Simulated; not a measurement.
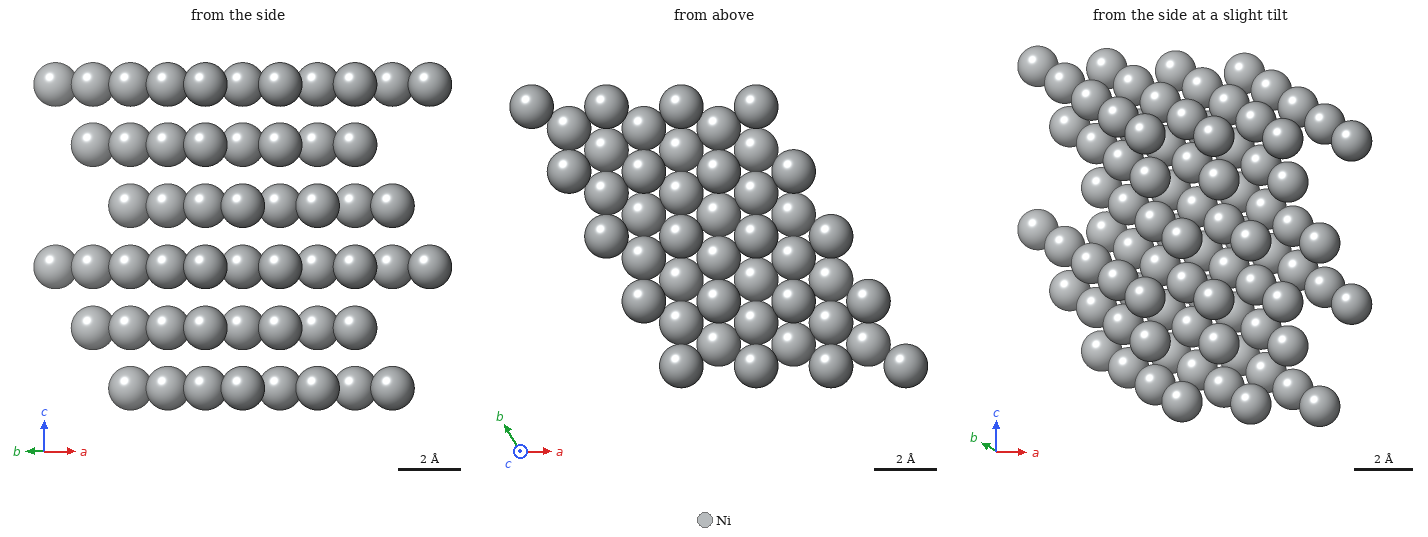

A spheres-only picture of a periodic slab, seen from the side, from above and from the side at a slight tilt. The surface normal points up in side views; the vacuum is left out. 3×4 cells are drawn in the plane, with atoms at the edges repeated.

The cell holds 6 Ni. The slab was cut from bulk Ni (Fm-3m).

**What is its extent along the surface normal?**

About 10 Å from the lowest to the highest atom.

**State the number of planes and their content from above.**

Six planes: Ni / Ni / Ni / Ni / Ni / Ni.

**What is the orientation of the surface?**

(1 1 1).

The calculation used DFT LDA, scalar-relativistic, plane waves, PAW, with a kinetic-energy cutoff of 420 eV, a 15×15×1 mesh of k-points, Gaussian smearing of 0.1 eV, collinear spins.

**How large is the work function at the top and at the bottom?**

5.51 eV on both faces.

The cell started as a structure based on an entry of the Materials Project, from which, or from its relaxed cell, a slab was cut. The atoms were relaxed in a fixed cell with DFT LDA, scalar-relativistic, plane waves, PAW.

The LDA relaxation behind this (6 atoms in its input) needed 62 s on 4 threads of Arm Neoverse V1, with a peak memory of 0.7 GiB. The command was `dft run input.yaml --threads 4 --pin off --max-ram 8192MiB --backend cpu --events-out ev --progress --plain --runs-dir out`. The host was shared, and the program was a development build.
